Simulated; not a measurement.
# Run report: ZnCuSeCl, single-point calculation (part 1 of 2)

System: ZnCuSeCl (interface cell, 12 atoms in the cell).
Method: DFT, PBEsol, plane waves, PAW, no spin polarisation.

The structure derives from an entry of the Crystallography Open Database.

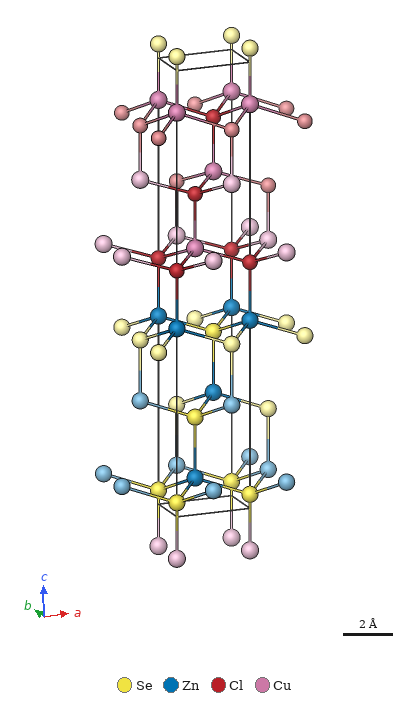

Figure 1. The structure (ball-and-stick view of the reduced cell, seen slightly off an axis; neighbours outside the cell are drawn fainter). An atom can appear more than once, as a periodic image.

## Input
```yaml
crystal:
  lattice:
    - [3.9832742423, 0.0, 5.9583e-06]
    - [-1.9916371212, 3.4496166841, -5.9583e-06]
    - [11.9498532174, -6.8992509717, 18.5242398228]
  atoms:
    - { symbol: Se, position: [0.936940713, 0.063059287, 0.0315303529] }
    - { symbol: Zn, position: [0.1906061271, -0.1906061271, 0.0713643563] }
    - { symbol: Se, position: [0.9181187711, 0.0818812289, 0.2076077459] }
    - { symbol: Zn, position: [0.1716933244, -0.1716933244, 0.2474870625] }
    - { symbol: Se, position: [0.8989450875, 0.1010549125, 0.3838612785] }
    - { symbol: Zn, position: [0.1567312785, -0.1567312785, 0.4216347871] }
    - { symbol: Cl, position: [0.8966928291, 0.1033071709, 0.5516531677] }
    - { symbol: Cu, position: [0.1608952311, -0.1608952311, 0.5862180685] }
    - { symbol: Cl, position: [0.9172362705, 0.0827637295, 0.7080476159] }
    - { symbol: Cu, position: [0.1809357587, -0.1809357587, 0.7428631247] }
    - { symbol: Cl, position: [0.9376321034, 0.0623678966, 0.8645177351] }
    - { symbol: Cu, position: [0.1881116758, -0.1881116758, 0.90594512] }
basis:
  ecutwfc: 420
kpoints:
  mp_grid: { grid: [9, 9, 2] }
hamiltonian:
  xc: pbesol
scf:
  occupations: { method: gaussian, width: 0.02 }
  convergence: { dr2_threshold: 1.0e-08 }
output:
  forces: true
  eigenvalues: true
  stress: true
```

Run on 2 threads of AMD EPYC (Zen 5), 32 GiB of memory available, shared host.

Command:
```bash
dft run input.yaml --threads 2 --pin off --max-ram 5120MiB --backend cpu --events-out ev --progress --plain --runs-dir out
```

## Log
```
Warning: the atoms were moved onto the symmetric positions of the space group found under crystal.symmetry.tolerance 1.0e-5 (fractional; no operation is sought that the atoms, as they stand in a round, miss by more than twice it, and no atom is moved by as much as it), and the run uses the moved positions. Before a round's move an operation carried an atom to 5.57e-5 Å from where it should land, the largest such distance. Atom 9 (counting from 0) moved farthest, by 3.21e-5 Å; the longest move in fractions of the cell, of whichever atom, is 0.65 of the tolerance, in 1 round. To run the atoms as typed, lower crystal.symmetry.tolerance until the operations that they miss are no longer found, or set crystal.symmetry.detect: false (a key that needs symmetry detection or time reversal refuses this as the deck is read). The positions used, in the order of the run's atom list: position: [0.9369392942000001, 0.06306070579999999, 0.0315303529]; position: [0.1906046207333334, -0.19060462073333337, 0.0713643563]; position: [0.9181178415333333, 0.08188215846666667, 0.2076077459]; position: [0.1716925416666667, -0.17169254166666667, 0.2474870625]; position: [0.8989441096666667, 0.10105589033333319, 0.3838612785]; position: [0.15673042579999993, -0.15673042579999985, 0.4216347871]; position: [0.8966936646000002, 0.10330633539999975, 0.5516531677]; position: [0.16089719633333335, -0.16089719633333333, 0.5862180685]; position: [0.9172381015333334, 0.08276189846666664, 0.7080476159]; position: [0.18094041726666657, -0.18094041726666657, 0.7428631247]; position: [0.9376311964666665, 0.062368803533333565, 0.8645177351]; position: [0.18810975999999996, -0.18810976, 0.90594512]; The lattice was moved too: crystal.lattice misses the space group found at crystal.symmetry.tolerance 1.0e-5 in a digit that the deck types, which is why this is a warning: making the lattice exact moves one of its numbers by a whole unit of that number's last typed decimal, or more. The operation that it misses by the most changes a squared length by the fraction 6.28e-6. The run uses the lattice that is a stretch of the typed one, with no rotation, onto the one that keeps every operation to a double's rounding (on a very oblique basis the stretch itself rounds by more); the deck's lattice vector that moved farthest moved by 4.19e-5 Å. To run the lattice as typed, set crystal.symmetry.detect: false, as for the atoms. crystal.lattice made exact, in Å and degrees: [[3.9832742423191188, 2.8873997354335284e-11, -2.9903529599644346e-7], [-1.9916371211845538, 3.4496166840741385, 2.990222004277856e-7], [11.949824117670923, -6.899234170920195, 18.524214793518393]]. Pasted over the deck's crystal.lattice, beside positions in fractional coordinates, it runs the same cell (given as lengths and angles, that cell in the form's own orientation, a rigid turn of the misfit's size from the one run here, for which a checkpoint.post_process_only pass over this run's state can be refused: where this run relaxes nothing, give such a pass this deck's own crystal.lattice, as typed; behind a relaxation, as crystal.lattice, the state's own cell, identity.cell in its checkpoint.json), and a matrix so pasted ends this notice, except on a very skew basis of the lattice, where the rounding of the pasted numbers themselves can read as a misfit: the cell is then moved again, and that move is told again. The lattice as run is in this notice's lattice.as_run_ang field (Run.prep()["deck_notices"] in Python, the deck_notice line of an events file, deck_notices of dft run --dry-run=json, or deck_notices in record.json in the deck's checkpoint.write directory).
Warning: crystal.symmetry: narrowed to the stabiliser of the k-point mesh — unitary ops 6 → 2; excluded 4 operations that carry a point of the 9×9×2 mesh (shift [0, 0, 0]) off the mesh (the run samples exactly the mesh kpoints.mp_grid names, as under crystal.symmetry.detect: false, and its converged state has the mesh's symmetry, not the crystal's; ε∞, the Born charges and the force constants of a linear response (`dielectric:` by the response, `phonons.method: dfpt`) are averaged over those of the crystal's operations that the state keeps within a tolerance, where `mesh_tensors`, `unaveraged_element` or `gamma_mean_max_change_ev_ang2` stands beside them; a row that `dielectric.field_direction` solves alone is averaged likewise, with nothing beside; a Γ-centred mesh of equal divisions is mapped onto itself by every operation and keeps the whole group, as does a half-shifted one under kpoints.further_shifts: images)
Warning: output.stress: scf.convergence.dr2_threshold = 1e-8 eV is looser than the 1.2e-9 eV advised for a printed stress (1e-10 eV for each atom of the cell: 12). What an SCF threshold leaves in a stress goes as its square root, and in the free energy as the threshold itself, and one threshold admits the most on a small cell: of the crystals measured, under no hybrid functional and no lock of the moments, on runs that ended without the residual-converged pass, on stresses that held no estimate of that error, the worst erred by over 100 MPa in a component at 1e-7 eV an atom and by under 5 at 1e-10. Set scf.convergence.dr2_threshold to 1.2e-9 eV or tighter. The threshold is an SCF's pass mark: one that does not reach it within its budget of iterations ends unconverged, or closes short of it on a stop that the run arms, and scf.convergence.dr2_threshold's page says what that costs each kind of run
Engine: dft, x86_64-unknown-linux-gnu
Pseudopotentials: kind: paw
Pseudopotential: Se, paw, valence charge 16, recommended cutoff 420 eV (normal), Se.paw
Pseudopotential: Zn, paw, valence charge 12, recommended cutoff 420 eV (normal), Zn.paw
Pseudopotential: Cl, paw, valence charge 7, recommended cutoff 420 eV (normal), Cl.paw
Pseudopotential: Cu, paw, valence charge 19, recommended cutoff 420 eV (normal), Cu.paw
Functional definition: PBEsol
  exchange = pbesol_x
  correlation = pbesol_c
Crystal: 12 atoms, lattice volume = 254.537 Å³
Basis set: ecut = 420 eV, 5053 PW (Γ), exchange–correlation on 54×54×320 points (8 copies of the dense FFT grid, shifted against one another)
Bands: 98, of which v1, the nominal top of the filled ones, is band 81 counted from 1 (80 counted from 0)
Symmetry: 2 space group operations
k-points: 50 of 162 (time reversal used)
Non-local potential: Se, projectors of the file, l = 0: 2, l = 1: 2, l = 2: 3, l = 3: 1
Non-local potential: Zn, projectors of the file, l = 0: 2, l = 1: 2, l = 2: 3, l = 3: 1
Non-local potential: Cl, projectors of the file, l = 0: 2, l = 1: 2, l = 2: 2
Non-local potential: Cu, projectors of the file, l = 0: 3, l = 1: 2, l = 2: 3, l = 3: 1
PAW form: soft (Blöchl's): semilocal exchange-correlation on the pseudo side does not see the compensation charge
PAW frozen core: Se, regenerated for the run's functional, and the local potential with it (the file was generated under x = pbe(κ = 0.804, μ = 0.2195149727645171), c = pbe(β = 0.06672455060314922))
PAW frozen core: Zn, regenerated for the run's functional, and the local potential with it (the file was generated under x = pbe(κ = 0.804, μ = 0.2195149727645171), c = pbe(β = 0.06672455060314922))
PAW frozen core: Cl, regenerated for the run's functional, and the local potential with it (the file was generated under x = pbe(κ = 0.804, μ = 0.2195149727645171), c = pbe(β = 0.06672455060314922))
PAW frozen core: Cu, regenerated for the run's functional, and the local potential with it (the file was generated under x = pbe(κ = 0.804, μ = 0.2195149727645171), c = pbe(β = 0.06672455060314922))
PAW one-centre angular grid: Se, 590 points (default); XC on 64 Gauss nodes
PAW one-centre angular grid: Zn, 590 points (default); XC on 64 Gauss nodes
PAW one-centre angular grid: Cl, 110 points (default); XC on 64 Gauss nodes
PAW one-centre angular grid: Cu, 590 points (default); XC on 64 Gauss nodes
Initial density: superposition of atomic densities (neutral atoms: chi_scale 0, normalization atom), corrected by the library's trained network
Initial wavefunctions: pseudopotential atomic-orbital guess
Functional: x = pbesol(κ = 0.804, μ = 0.12345679012345678), c = pbesol(β = 0.046)
SCF iter   1: F=—  HF=-49069.964112 eV  |F-HF|=—  |Δ(HF+E_count)|=         —  Δρ=8.05e-3  dr2=1.54e-1  ethr=1.77e-3  ⟨swp⟩=6.1  Hψ=18191  notcnv=0  defer=70
preconditioner: auto → Resta (q_TF=auto, 2.530 Å⁻¹)  ε∞=6.7  [insulator: Δε(μ)=0.260 eV  Ē_g=10.118 eV  σ=0.020 eV  W_gap=1.00  n_scr=80 (ndim 8)  ℏωp=24.2 eV  f_vac=0.128  D(μ)=0.00/eV (n_scr^D=0)  ε∞_Penn≈6.7]
SCF iter   2: F=—  HF=-49069.941588 eV  |F-HF|=—  |Δ(HF+E_count)|=   2.25e-2  Δρ=4.96e-3  dr2=6.45e-2  ethr=9.48e-5  ⟨swp⟩=2.0  Hψ=10039  notcnv=0  defer=511
SCF iter   3: F=—  HF=-49069.927693 eV  |F-HF|=—  |Δ(HF+E_count)|=   1.39e-2  Δρ=2.47e-3  dr2=2.22e-2  ethr=3.98e-5  ⟨swp⟩=2.1  Hψ=8783  notcnv=0  defer=261
automatic band count: iteration 3 solves 93 bands in place of 98: the levels show a gap, and the empty bands left out lie too high to hold charge; the band table lists the bands solved (type scf.n_extra_bands for more)
SCF iter   4: F=—  HF=-49069.923542 eV  |F-HF|=—  |Δ(HF+E_count)|=   4.15e-3  Δρ=9.23e-4  dr2=4.60e-3  ethr=1.37e-5  ⟨swp⟩=2.1  Hψ=5953  notcnv=0  defer=246
SCF iter   5: F=—  HF=-49069.922818 eV  |F-HF|=—  |Δ(HF+E_count)|=   7.24e-4  Δρ=5.02e-4  dr2=8.03e-4  ethr=2.84e-6  ⟨swp⟩=2.0  Hψ=7357  notcnv=0  defer=245
SCF iter   6: F=—  HF=-49069.922851 eV  |F-HF|=—  |Δ(HF+E_count)|=   3.30e-5  Δρ=3.45e-4  dr2=2.24e-4  ethr=4.96e-7  ⟨swp⟩=2.0  Hψ=8349  notcnv=0  defer=245
SCF iter   7: F=—  HF=-49069.922861 eV  |F-HF|=—  |Δ(HF+E_count)|=   1.02e-5  Δρ=1.43e-4  dr2=5.19e-5  ethr=1.39e-7  ⟨swp⟩=2.0  Hψ=8349  notcnv=0  defer=245
SCF iter   8: F=—  HF=-49069.922870 eV  |F-HF|=—  |Δ(HF+E_count)|=   8.87e-6  Δρ=5.72e-5  dr2=8.80e-6  ethr=3.20e-8  ⟨swp⟩=2.0  Hψ=6643  notcnv=0  defer=245
SCF iter   9: F=—  HF=-49069.922831 eV  |F-HF|=—  |Δ(HF+E_count)|=   3.88e-5  Δρ=2.72e-5  dr2=2.07e-6  ethr=5.43e-9  ⟨swp⟩=2.0  Hψ=7072  notcnv=0  defer=245
SCF iter  10: F=—  HF=-49069.922833 eV  |F-HF|=—  |Δ(HF+E_count)|=   2.03e-6  Δρ=2.72e-5  dr2=1.19e-6  ethr=1.28e-9  ⟨swp⟩=2.0  Hψ=8253  notcnv=0  defer=245
SCF iter  11: F=—  HF=-49069.922833 eV  |F-HF|=—  |Δ(HF+E_count)|=   1.65e-7  Δρ=1.68e-5  dr2=4.23e-7  ethr=7.34e-10  ⟨swp⟩=2.0  Hψ=8423  notcnv=0  defer=245
SCF iter  12: F=—  HF=-49069.922833 eV  |F-HF|=—  |Δ(HF+E_count)|=   4.84e-8  Δρ=4.21e-6  dr2=4.93e-8  ethr=2.61e-10  ⟨swp⟩=2.0  Hψ=8312  notcnv=0  defer=245
SCF iter  13: F=—  HF=-49069.922833 eV  |F-HF|=—  |Δ(HF+E_count)|=   3.50e-8  Δρ=3.81e-6  dr2=3.05e-8  ethr=3.04e-11  ⟨swp⟩=2.0  Hψ=6815  notcnv=0  defer=245
SCF iter  14: F=—  HF=-49069.922833 eV  |F-HF|=—  |Δ(HF+E_count)|=   9.65e-9  Δρ=2.49e-6  dr2=1.18e-8  ethr=1.88e-11  ⟨swp⟩=2.0  Hψ=6823  notcnv=0  defer=245
SCF iter  15: F=-49069.922833 eV  HF=-49069.922833 eV  |F-HF|=5.38e-10  |Δ(HF+E_count)|=   1.41e-9  Δρ=1.07e-6  dr2=2.45e-9  ethr=6.17e-12  ⟨swp⟩=9.0  Hψ=18907  notcnv=0
SCF 1 converged in 15 iterations: F = -49069.922833 eV  dr2 = 2.45e-9
  greatest PAW one-centre occupation: 1.000 electrons in one spin orbital (limit 2), on the Cu atom at site 7 (counted from 0), in its partial waves of l = 0
```

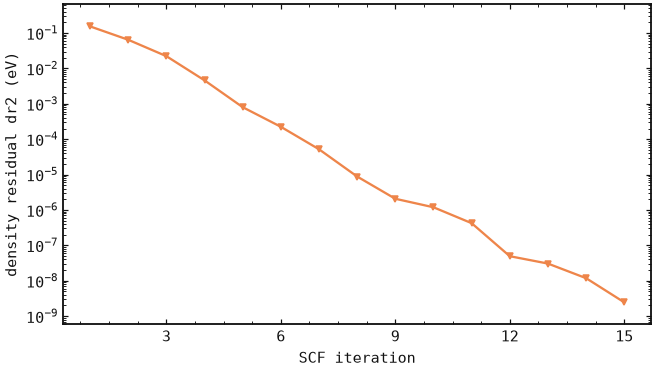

Figure 2. Convergence of the self-consistent field: density residual dr2 against the SCF iteration. The residual falls at every step.

Cost: the run behind this (12 atoms in its input) took 32 s on 2 threads of AMD EPYC 9R45 (Zen 5). The machine was shared with other jobs. The program was a development build.
